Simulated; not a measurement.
# MgH₂ (triplet): trial inputs and their diagnosis at angle H2–Mg1–H3 = 137.6°

3 inputs are run for MgH₂ (triplet) as typed; the log has to tell whether the result can be used and what must change.

The runs use an electronic-structure code, Gaussian basis; the settings change from run to run.

12 further runs of the same task are left out: 1 for a known fault of the program, 9 that didn't finish, 2 set aside as unsound or not needed. Runs told in other sessions of the task aren't counted.

## (1) The geometry

The geometry derives from a PBE0/def2-TZVP stationary point (not a proven minimum). One angle is set to the value named; bond lengths are kept.

3 atoms, charge 0, spin multiplicity 3.

Atoms are counted from 1 here; the program's logs count them from 0.

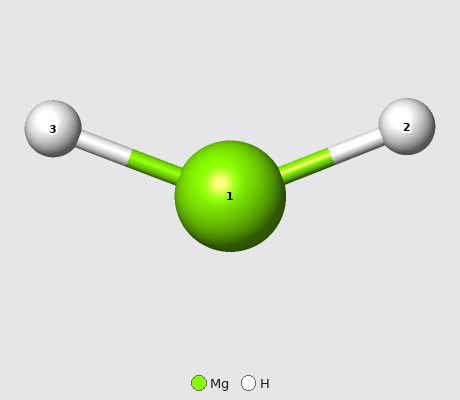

The geometry (magnesium green, hydrogen white); atoms are numbered from 1 in the order of the file.

As a file:

```xyz
3
charge 0, multiplicity 3
Mg    0.0000    0.0000   -0.0553
H     0.0000    1.8619    0.6669
H     0.0000   -1.8619    0.6669
```

## (2) Attempt 1

File in.yaml:

```yaml
crystal:
  periodic: [false, false, false]
  atoms:
    - {symbol: Mg, position_ang: [0.000000, 0.000000, -0.055311]}
    - {symbol: H, position_ang: [0.000000, 1.861891, 0.666869]}
    - {symbol: H, position_ang: [0.000000, -1.861891, 0.666869]}
basis:
  gaussian: {orbitals: "6-31G*"}
magnetization: {spin_polarized: false, initial_magnetization: 2}
correlation: {method: ccsd_t, frozen_orbitals: {Mg: 9}}
accuracy: high
scf: {lower_state_search: off}
```

Command:

```
$ dft run in.yaml --threads 1 --pin off --events-out ev --progress --plain --max-ram 2393MiB
```

The log of the run:

```text
Functional definition: HF
  name "HF"
  cite "Fock, Z. Phys. 61, 126 (1930) doi:10.1007/BF01340294"
  parent pbe
  exchange = exact_x
  correlation = 0
these checks for a lower state are left out or cut short: stability, starts, cluster_reference, orbital_swaps, neighbouring_geometries, increment
Error: "frozen_orbitals" has no count for H
```

Wall time 0.03 s (1 thread of INTEL XEON PLATINUM 8581C at 2.10GHz, shared host).

What is wrong: The run was refused. The frozen-orbital counts are incomplete or too large. To mend it, leave frozen_orbitals out, or give each element a count that its core has.

## (3) Attempt 2

File in.yaml:

```yaml
crystal:
  periodic: [false, false, false]
  atoms:
    - {symbol: Mg, position_ang: [0.000000, 0.000000, -0.055311]}
    - {symbol: H, position_ang: [0.000000, 1.861891, 0.666869]}
    - {symbol: H, position_ang: [0.000000, -1.861891, 0.666869]}
basis:
  gaussian: {orbitals: 6-31G}
magnetization: {spin_polarized: false, initial_magnetization: 2}
correlation: {method: fic_mrcisd_q, electrons: valence, active_space: {window: {electrons: 4, orbitals: 4}, states: [{multiplicity: 3, irrep: T2g, weights: [1]}]}}
accuracy: high
```

Launched as before.

The log of the run:

```text
Functional definition: HF
  name "HF"
  cite "Fock, Z. Phys. 61, 126 (1930) doi:10.1007/BF01340294"
  parent pbe
  exchange = exact_x
  correlation = 0
358 factors; integrals over basis functions are off by at most 3.0e-9 eV
mean field evaluation 1: about -5457.3955 eV, gradient 4.1e0 eV
mean field evaluation 2: about -5457.4136 eV, gradient 4.1e0 eV
mean field evaluation 4: about -5457.6408 eV, gradient 2.9e-1 eV
mean field evaluation 8: about -5457.6498 eV, gradient 9.8e-5 eV
mean field evaluation 16: about -5457.6498 eV, gradient 5.7e-3 eV
mean field evaluation 32: about -5457.9657 eV, gradient 2.1e0 eV
mean field evaluation 64: about -5456.3747 eV, gradient 9.5e-3 eV
mean field -5458.01284099 eV, -200.5782723325 hartree, gradient 2.4e-8 eV, S^2 2.000000; 7 other end points of the search recorded, 0 dependent functions left out
reference -5457.64983915 eV, -200.5649322610 hartree; 8, 6 occupied and 9, 11 virtual orbitals, 358 factors
Error: the irrep T2g is not accepted for these orbitals, which take A1, B1, B2, A2, or 1 to 4
```

It took 0.21 s on 1 thread of INTEL XEON PLATINUM 8581C at 2.10GHz, shared host.

Diagnosis: The run stopped with an error. The symmetry label isn't among those of the (sub)group in which the program labels its orbitals. Fix: name an irrep that the log lists.

## (4) Attempt 3

File in.yaml:

```yaml
crystal:
  periodic: [false, false, false]
  atoms:
    - {symbol: Mg, position_ang: [0.000000, 0.000000, -0.029271]}
    - {symbol: H, position_ang: [0.000000, 0.985313, 0.352907]}
    - {symbol: H, position_ang: [0.000000, -0.985313, 0.352907]}
basis:
  gaussian: {orbitals: def2-SVP}
magnetization: {spin_polarized: false, initial_magnetization: 2}
hamiltonian: {xc: {name: PBE}, pseudopotentials: {relativity: none}}
correlation: {method: ccsdt_q, electrons: valence, diis_vectors: 1}
accuracy: high
scf: {lower_state_search: light}
```

The command is unchanged.

The log of the run:

```text
Functional definition: PBE
  name "PBE"
  cite "Perdew, Burke & Ernzerhof, Phys. Rev. Lett. 77, 3865 (1996) doi:10.1103/PhysRevLett.77.3865"
  parent pbe
  parameter kappa = 0.804
  parameter beta = 0.06672455060314922
  exchange = pbe_x(kappa = kappa, mu = beta*pi^2/3)
  correlation = pbe_c(beta = beta)
491 factors; integrals over basis functions are off by at most 3.0e-9 eV
mean field evaluation 1: about -5456.1313 eV, gradient 7.4e0 eV
mean field evaluation 2: about -5456.1286 eV, gradient 7.4e0 eV
mean field evaluation 4: about -5456.4274 eV, gradient 2.9e-1 eV
mean field evaluation 8: about -5456.4278 eV, gradient 3.0e-4 eV
mean field evaluation 16: about -5456.4278 eV, gradient 1.3e-8 eV
mean field evaluation 32: about -5456.1781 eV, gradient 7.7e-1 eV
mean field -5456.42784851 eV, -200.5200249331 hartree, gradient 2.1e-8 eV, S^2 2.000000; 6 other end points of the search recorded, 0 dependent functions left out
mean field evaluation 64: about -5445.8079 eV, gradient 1.3e-2 eV
mean field evaluation 96: about -5444.9828 eV, gradient 1.5e-4 eV
1 core orbitals not correlated: weight in the atoms' cores, before any rotation towards them, 1.000 or more for the frozen orbitals, at most 0.000 for the correlated occupied ones
reference -5445.33934645 eV, -200.1125299986 hartree; 7, 5 occupied and 20, 22 virtual orbitals, 491 factors
second order -1.62528026 eV of doubles, -0.25566687 eV of singles
cycle   1  -2.06421660 eV  change   -3.5e-1 eV  update   6.4e-2
cycle   2  -2.35478309 eV  change   -2.9e-1 eV  update   3.3e-2
cycle   3  -2.37385345 eV  change   -1.9e-2 eV  update   1.3e-2
cycle   4  -2.39774206 eV  change   -2.4e-2 eV  update   7.7e-3
cycle   5  -2.39584188 eV  change    1.9e-3 eV  update   3.7e-3
cycle   6  -2.39820492 eV  change   -2.4e-3 eV  update   1.7e-3
cycle   7  -2.39576999 eV  change    2.4e-3 eV  update   8.8e-4
cycle   8  -2.39596870 eV  change   -2.0e-4 eV  update   4.8e-4
cycle   9  -2.39528735 eV  change    6.8e-4 eV  update   2.9e-4
cycle  10  -2.39540027 eV  change   -1.1e-4 eV  update   1.9e-4
cycle  11  -2.39519480 eV  change    2.1e-4 eV  update   1.2e-4
cycle  12  -2.39529951 eV  change   -1.0e-4 eV  update   6.5e-5
cycle  13  -2.39525306 eV  change    4.6e-5 eV  update   3.5e-5
cycle  14  -2.39529336 eV  change   -4.0e-5 eV  update   2.0e-5
cycle  15  -2.39528141 eV  change    1.2e-5 eV  update   1.1e-5
cycle  16  -2.39529308 eV  change   -1.2e-5 eV  update   6.7e-6
cycle  17  -2.39528834 eV  change    4.7e-6 eV  update   4.0e-6
cycle  18  -2.39529152 eV  change   -3.2e-6 eV  update   2.3e-6
cycle  19  -2.39528969 eV  change    1.8e-6 eV  update   1.4e-6
cycle  20  -2.39529056 eV  change   -8.7e-7 eV  update   8.9e-7
cycle  21  -2.39528994 eV  change    6.2e-7 eV  update   5.6e-7
cycle  22  -2.39529022 eV  change   -2.8e-7 eV  update   3.6e-7
cycle  23  -2.39529000 eV  change    2.2e-7 eV  update   2.2e-7
cycle  24  -2.39529011 eV  change   -1.1e-7 eV  update   1.4e-7
cycle  25  -2.39529006 eV  change    4.5e-8 eV  update   9.5e-8
cycle  26  -2.39529011 eV  change   -5.0e-8 eV  update   6.4e-8
cycle  27  -2.39529010 eV  change    1.8e-8 eV  update   4.4e-8
cycle  28  -2.39529011 eV  change   -1.3e-8 eV  update   3.1e-8
cycle  29  -2.39529010 eV  change    5.6e-9 eV  update   2.3e-8
cycle  30  -2.39529009 eV  change    1.5e-8 eV  update   2.3e-8
cycle  31  -2.39529007 eV  change    1.5e-8 eV  update   1.7e-8
cycle  32  -2.39529007 eV  change    5.8e-9 eV  update   9.2e-9
cycle  33  -2.39529007 eV  change  -7.3e-10 eV  update   3.6e-9
cycle  34  -2.39529007 eV  change   -2.4e-9 eV  update   1.7e-9
cycle  35  -2.39529007 eV  change   -1.3e-9 eV  update  9.6e-10
cycle  36  -2.39529007 eV  change   -1.0e-9 eV  update  5.9e-10
cycle  37  -2.39529007 eV  change  -4.5e-10 eV  update  3.8e-10
perturbative correction -0.00047664 eV, -0.0000175163 hartree
WARN: these amplitudes may be one of several solutions (largest doubles amplitude 0.10, level shift 2.88 eV)
Total energy: -5447.73511317 eV, -200.2005728014 hartree
```

Wall time 12 s (1 thread of INTEL XEON PLATINUM 8581C at 2.10GHz, shared host); peak memory 0.28 GiB.

What is wrong: The run converged, which proves nothing about the input. The coordinates are scaled by the bohr-ångström factor. The shortest distance is 1.06 Å, against 2.00 Å in the geometry of step 1. Its energy belongs to another geometry. Cure: restore the coordinates in ångström.

## (5) Summary

| attempt | level | ended | cause | time |
| --- | --- | --- | --- | --- |
| 1 | CCSD(T) on ROHF/6-31G* | refused | the frozen-orbital counts are incomplete or too large | 0.03 s |
| 2 | MRCISD+Q(4,4)/6-31G | stopped by an error | the symmetry label isn't among those of the (sub)group in which the program labels its orbitals | 0.21 s |
| 3 | CCSDT(Q)/def2-SVP | converged | the coordinates are scaled by the bohr-ångström factor | 12 s |

1 refused, 1 stopped by an error, 1 converged. The input that converges on a wrong geometry or spin is the dangerous one: no error points at it, so geometry and ⟨S²⟩ have to be checked.

Hardware used for the timed runs behind this: one thread of Intel Xeon Platinum 8581C. The machines were shared with other jobs. The program was a development build.
